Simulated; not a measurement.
# FH4NO2Si: single points with varied inputs

Aim: run FH4NO2Si under a spread of inputs, and see what each costs and gives.

Program: an electronic-structure code, Gaussian basis. Level of theory: the settings change from run to run. These are calculated values, not measurements.

### Step 1. The molecule

The structure was relaxed beforehand with PBE0-D4 in a triple-zeta def2 set.

9 atoms, charge 0, spin multiplicity 1.

Atoms are counted from 1 here; the program's logs count them from 0.

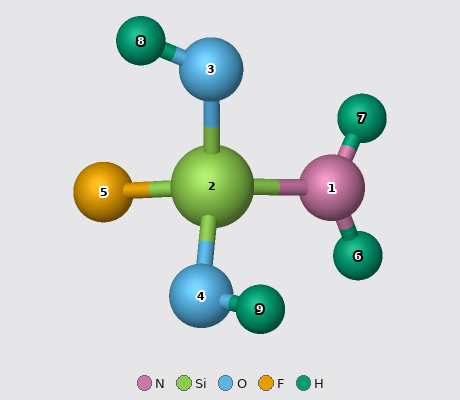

The geometry (nitrogen pink, silicon green, oxygen blue, fluorine amber, hydrogen teal); atoms are numbered from 1 in the order of the file.

### Step 2. r2SCAN0/6-31G

Set apart from the defaults: D3(BJ) dispersion.

in.yaml

```yaml
crystal:
  periodic: [false, false, false]
  atoms:
    - {symbol: N, position_ang: [-0.604649, 0.416547, -1.168501]}
    - {symbol: Si, position_ang: [0.279448, 0.083059, 0.229062]}
    - {symbol: O, position_ang: [0.807689, -1.448107, 0.051696]}
    - {symbol: O, position_ang: [-0.615910, 0.372354, 1.558981]}
    - {symbol: F, position_ang: [1.554981, 1.005744, 0.473313]}
    - {symbol: H, position_ang: [-1.149137, 1.257047, -1.257558]}
    - {symbol: H, position_ang: [-0.316204, 0.050409, -2.059806]}
    - {symbol: H, position_ang: [1.589225, -1.699823, 0.545035]}
    - {symbol: H, position_ang: [-1.456843, -0.083531, 1.610679]}
basis:
  gaussian: {orbitals: 6-31G}
hamiltonian: {xc: {name: r2SCAN0}, dispersion: d3bj}
```

Launch:

```sh
dft run in.yaml --threads 4 --pin off --events-out ev --progress --plain --max-ram 10444MiB
```

Output:

```text
Warning: the engine holds no damping parameters fitted to this dispersion correction and functional, so the run takes those fitted to r2scan0 beside the three-body term, which d3bj leaves out (hamiltonian.dispersion, under Limitations)
Functional definition: r2SCAN0
  name "r2SCAN0"
  cite "Bursch, Neugebauer, Ehlert & Grimme, J. Chem. Phys. 156, 134105 (2022) doi:10.1063/5.0086040"
  cite "Furness, Kaplan, Ning, Perdew & Sun, J. Phys. Chem. Lett. 11, 8208 (2020) doi:10.1021/acs.jpclett.0c02405"
  cite "Furness, Kaplan, Ning, Perdew & Sun, J. Phys. Chem. Lett. 11, 9248 (2020) doi:10.1021/acs.jpclett.0c03077"
  parent r2scan
  parameter a = 0.25
  parameter k0 = 0.174
  parameter k1 = 0.065
  parameter a1 = 4.9479
  exchange = (1 - a)*r2scan_x(k0 = k0, k1 = k1, a1 = a1) + a*exact_x
  correlation = r2scan_c
625 factors; integrals over basis functions are off by at most 2.6e-4 eV
mean field evaluation 1: about -16227.2946 eV, gradient 7.6e1 eV
mean field evaluation 2: about -16223.4592 eV, gradient 8.9e1 eV
mean field evaluation 4: about -16237.5314 eV, gradient 2.6e0 eV
mean field evaluation 8: about -16237.7177 eV, gradient 1.1e-1 eV
mean field evaluation 16: about -16237.7178 eV, gradient 6.3e-6 eV
mean field -16237.71777267 eV, -596.7251218253 hartree, gradient 6.4e-6 eV, S^2 0.000000; 0 other end points of the search recorded, 0 dependent functions left out
reference -16237.71778035 eV, -596.7251221076 hartree; 25, 25 occupied and 32, 32 virtual orbitals, 625 factors
Total energy: -16237.76708134 eV, -596.7269338856 hartree
```

Run time: 0.65 s. Hardware: 4 threads of Intel Xeon 6975P-C, shared host.

### Step 3. B3LYP5/cc-pVDZ

This run has multiplicity 3, relativity set to scalar, high accuracy.

in.yaml, as its differences from that of step 2:

```diff
@@ -13,3 +13,6 @@
 basis:
-  gaussian: {orbitals: 6-31G}
-hamiltonian: {xc: {name: r2SCAN0}, dispersion: d3bj}
+  gaussian: {orbitals: cc-pVDZ}
+magnetization: {spin_polarized: true, initial_magnetization: 2}
+hamiltonian: {xc: {name: B3LYP5}, pseudopotentials: {relativity: scalar}}
+accuracy: high
+output: {forces: true}
```

Same command.

Output, cut to the lines that bear on the results:

```text
Functional definition: B3LYP5
  name "B3LYP5"
  cite "Stephens, Devlin, Chabalowski & Frisch, J. Phys. Chem. 98, 11623 (1994) doi:10.1021/j100096a001"
  cite "Becke, Phys. Rev. A 38, 3098 (1988) doi:10.1103/PhysRevA.38.3098"
  cite "Lee, Yang & Parr, Phys. Rev. B 37, 785 (1988) doi:10.1103/PhysRevB.37.785"
  cite "Vosko, Wilk & Nusair, Can. J. Phys. 58, 1200 (1980) doi:10.1139/p80-159"
[...]
2130 factors; integrals over basis functions are off by at most 3.6e-9 eV
[...]
mean field -16257.44412629 eV, -597.4500519499 hartree, gradient 2.9e-8 eV, S^2 2.002517; 2 other end points of the search recorded, 0 dependent functions left out
[...]
reference -16257.44416912 eV, -597.4500535237 hartree; 26, 24 occupied and 68, 70 virtual orbitals, 2130 factors
Total energy: -16257.44416912 eV, -597.4500535237 hartree
Relativity: scalar
Atom 0 at    -0.604649     0.416547    -1.168501 Å, force    -0.342170     0.114244    -0.941068 eV/Å
Atom 1 at     0.279448     0.083059     0.229062 Å, force     1.194128    -1.587080     3.686089 eV/Å
Atom 2 at     0.807689    -1.448107     0.051696 Å, force    -0.409805    -0.838014    -0.906955 eV/Å
Atom 3 at    -0.615910     0.372354     1.558981 Å, force    -0.091034     0.585794     0.948642 eV/Å
Atom 4 at     1.554981     1.005744     0.473313 Å, force     1.360016     1.302338    -0.182856 eV/Å
Atom 5 at    -1.149137     1.257047    -1.257558 Å, force    -2.271864     2.786164    -0.167173 eV/Å
Atom 6 at    -0.316204     0.050409    -2.059806 Å, force     0.607172    -1.651575    -3.097192 eV/Å
Atom 7 at     1.589225    -1.699823     0.545035 Å, force     0.736732    -0.315361     0.555893 eV/Å
Atom 8 at    -1.456843    -0.083531     1.610679 Å, force    -0.783176    -0.396510     0.104620 eV/Å
Dipole moment:    -0.159981    -0.277900    -0.039980 e Å
```

Wall time 4.6 s (4 threads of Intel Xeon 6975P-C, shared host).

Largest force 4.187 eV/Å, dipole 1.55 D, ⟨S²⟩ 2.003.

### Step 4. PBE0-DH/aug-cc-pVTZ

Options: charge -1, multiplicity 2.

in.yaml, as its differences from that of step 3:

```diff
@@ -13,6 +13,6 @@
 basis:
-  gaussian: {orbitals: cc-pVDZ}
-magnetization: {spin_polarized: true, initial_magnetization: 2}
-hamiltonian: {xc: {name: B3LYP5}, pseudopotentials: {relativity: scalar}}
-accuracy: high
+  gaussian: {orbitals: aug-cc-pVTZ}
+total_charge: -1
+magnetization: {spin_polarized: true, initial_magnetization: 1}
+hamiltonian: {xc: {name: PBE0-DH}}
 output: {forces: true}
```

The command is unchanged.

Output, cut to the lines that bear on the results:

```text
Functional definition: PBE0-DH
  name "PBE0-DH"
  cite "Brémond & Adamo, J. Chem. Phys. 135, 024106 (2011) doi:10.1063/1.3604569"
  cite "Perdew, Burke & Ernzerhof, Phys. Rev. Lett. 77, 3865 (1996) doi:10.1103/PhysRevLett.77.3865"
[...]
1899 factors; integrals over basis functions are off by at most 1.0e-3 eV
[...]
a density is far from that of the atoms, so the factors are made again for it
1936 factors; integrals over basis functions are off by at most 1.0e-3 eV
[...]
mean field -16236.27562743 eV, -596.6721239653 hartree, gradient 4.1e-6 eV, S^2 0.750091; 11 other end points of the search recorded, 0 dependent functions left out
9 core orbitals not correlated: weight in the atoms' cores, before any rotation towards them, 1.000 or more for the frozen orbitals, at most 0.000 for the correlated occupied ones
[...]
Total energy: -16240.74838462 eV, -596.8364947601 hartree
Atom 0 at    -0.604649     0.416547    -1.168501 Å, force     0.067306     0.051746    -0.085265 eV/Å
Atom 1 at     0.279448     0.083059     0.229062 Å, force    -0.349244    -0.089602    -0.128049 eV/Å
Atom 2 at     0.807689    -1.448107     0.051696 Å, force     0.227579    -0.149023     0.060835 eV/Å
Atom 3 at    -0.615910     0.372354     1.558981 Å, force    -0.043035    -0.009696     0.142056 eV/Å
Atom 4 at     1.554981     1.005744     0.473313 Å, force     0.203182     0.133112     0.068964 eV/Å
Atom 5 at    -1.149137     1.257047    -1.257558 Å, force    -0.009529    -0.075701    -0.015104 eV/Å
Atom 6 at    -0.316204     0.050409    -2.059806 Å, force    -0.048373     0.047921     0.057896 eV/Å
Atom 7 at     1.589225    -1.699823     0.545035 Å, force    -0.126824     0.025340    -0.058925 eV/Å
Atom 8 at    -1.456843    -0.083531     1.610679 Å, force     0.078937     0.065903    -0.042408 eV/Å
Dipole moment:     0.689711    -0.043455     0.306686 e Å
```

Wall time 1.7 min (4 threads of Intel Xeon 6975P-C, shared host); peak memory 1.9 GiB.

Largest force 0.383 eV/Å, ⟨S²⟩ 0.750.

### Step 5. PBEsol/def2-TZVPP

Options: multiplicity 3.

in.yaml, as its differences from that of step 4:

```diff
@@ -13,6 +13,5 @@
 basis:
-  gaussian: {orbitals: aug-cc-pVTZ}
-total_charge: -1
-magnetization: {spin_polarized: true, initial_magnetization: 1}
-hamiltonian: {xc: {name: PBE0-DH}}
+  gaussian: {orbitals: def2-TZVPP}
+magnetization: {spin_polarized: true, initial_magnetization: 2}
+hamiltonian: {xc: {name: PBEsol}}
 output: {forces: true}
```

The command is unchanged.

Output, cut to the lines that bear on the results:

```text
Functional definition: PBEsol
  name "PBEsol"
  cite "Perdew et al., Phys. Rev. Lett. 100, 136406 (2008) doi:10.1103/PhysRevLett.100.136406"
  cite "Perdew, Burke & Ernzerhof, Phys. Rev. Lett. 77, 3865 (1996) doi:10.1103/PhysRevLett.77.3865"
  parent pbesol
[...]
1137 factors; their error is unknown
[...]
mean field -16192.84217023 eV, -595.0759738532 hartree, gradient 2.3e-5 eV, S^2 2.002180; 6 other end points of the search recorded, 0 dependent functions left out
[...]
reference -16192.84221482 eV, -595.0759754919 hartree; 26, 24 occupied and 196, 198 virtual orbitals, 1137 factors
Total energy: -16192.84221482 eV, -595.0759754919 hartree
Atom 0 at    -0.604649     0.416547    -1.168501 Å, force     0.067411     0.051001    -0.210695 eV/Å
Atom 1 at     0.279448     0.083059     0.229062 Å, force     1.344224    -0.778522     2.817483 eV/Å
Atom 2 at     0.807689    -1.448107     0.051696 Å, force    -0.904466     0.074288    -1.097935 eV/Å
Atom 3 at    -0.615910     0.372354     1.558981 Å, force     0.731680     0.723360     0.198486 eV/Å
Atom 4 at     1.554981     1.005744     0.473313 Å, force     0.096519     0.364371    -0.352363 eV/Å
Atom 5 at    -1.149137     1.257047    -1.257558 Å, force    -1.530683     2.115827    -0.108352 eV/Å
Atom 6 at    -0.316204     0.050409    -2.059806 Å, force     0.320123    -1.350309    -2.236690 eV/Å
Atom 7 at     1.589225    -1.699823     0.545035 Å, force     1.065796    -0.485120     0.837250 eV/Å
Atom 8 at    -1.456843    -0.083531     1.610679 Å, force    -1.190604    -0.714895     0.152816 eV/Å
Dipole moment:    -0.061456    -0.242716    -0.027093 e Å
```

Run time: 6.5 s. Hardware: 4 threads of Intel Xeon 6975P-C, shared host.

Largest force 3.217 eV/Å, dipole 1.21 D, ⟨S²⟩ 2.002.

### Step 6. CAM-B3LYP/cc-pVTZ-DK

Options: coordinates scaled by 0.96, a grid of angular degree 23, D3(BJ) dispersion.

in.yaml

```yaml
crystal:
  periodic: [false, false, false]
  atoms:
    - {symbol: N, position_ang: [-0.580463, 0.399885, -1.121761]}
    - {symbol: Si, position_ang: [0.268270, 0.079737, 0.219899]}
    - {symbol: O, position_ang: [0.775381, -1.390182, 0.049628]}
    - {symbol: O, position_ang: [-0.591273, 0.357460, 1.496622]}
    - {symbol: F, position_ang: [1.492782, 0.965514, 0.454380]}
    - {symbol: H, position_ang: [-1.103172, 1.206765, -1.207256]}
    - {symbol: H, position_ang: [-0.303556, 0.048393, -1.977414]}
    - {symbol: H, position_ang: [1.525656, -1.631830, 0.523233]}
    - {symbol: H, position_ang: [-1.398570, -0.080189, 1.546252]}
basis:
  gaussian: {orbitals: cc-pVTZ-DK, final_grid: {core_spheres: 8, valence_spheres: 7, degree: 23}}
hamiltonian: {xc: {name: CAM-B3LYP}, dispersion: d3bj}
output: {forces: true}
```

Same command.

Output, cut to the lines that bear on the results:

```text
Functional definition: CAM-B3LYP
  name "CAM-B3LYP"
  cite "Yanai, Tew & Handy, Chem. Phys. Lett. 393, 51 (2004) doi:10.1016/j.cplett.2004.06.011"
  cite "Iikura, Tsuneda, Yanai & Hirao, J. Chem. Phys. 115, 3540 (2001) doi:10.1063/1.1383587"
  cite "Becke, Phys. Rev. A 38, 3098 (1988) doi:10.1103/PhysRevA.38.3098"
  cite "Lee, Yang & Parr, Phys. Rev. B 37, 785 (1988) doi:10.1103/PhysRevB.37.785"
  cite "Vosko, Wilk & Nusair, Can. J. Phys. 58, 1200 (1980) doi:10.1139/p80-159"
[...]
  # Exact exchange under (alpha + beta erf(omega r))/r, Becke's under what is left of 1/r.
[...]
1183 factors; their error is unknown
264 factors; integrals over basis functions are off by at most 1.0e-5 eV
[...]
mean field -16273.10052220 eV, -598.0254138873 hartree, gradient 2.0e-5 eV, S^2 0.000000; 0 other end points of the search recorded, 0 dependent functions left out
[...]
Total energy: -16273.22553194 eV, -598.0300079102 hartree
Relativity: scalar
Atom 0 at    -0.580463     0.399885    -1.121761 Å, force    -0.839535    -0.227746    -0.412292 eV/Å
Atom 1 at     0.268270     0.079737     0.219899 Å, force    -0.362183    -0.008322    -0.292013 eV/Å
Atom 2 at     0.775381    -1.390182     0.049628 Å, force    -0.692385    -2.145116    -1.300201 eV/Å
Atom 3 at    -0.591273     0.357460     1.496622 Å, force     0.174103     1.424043     2.234697 eV/Å
Atom 4 at     1.492782     0.965514     0.454380 Å, force     2.624253     1.868927     0.437854 eV/Å
Atom 5 at    -1.103172     1.206765    -1.207256 Å, force    -1.207267     1.702739    -0.243065 eV/Å
Atom 6 at    -0.303556     0.048393    -1.977414 Å, force     0.500322    -0.775846    -1.870742 eV/Å
Atom 7 at     1.525656    -1.631830     0.523233 Å, force     1.881095    -0.849767     1.101222 eV/Å
Atom 8 at    -1.398570    -0.080189     1.546252 Å, force    -2.078403    -0.988911     0.344539 eV/Å
Dipole moment:    -0.219217    -0.145273    -0.185483 e Å
```

Wall time 1.9 s (4 threads of Intel Xeon 6975P-C, shared host).

Largest force 3.251 eV/Å, dipole 1.55 D.

(Part 1 of 2 ends here.)
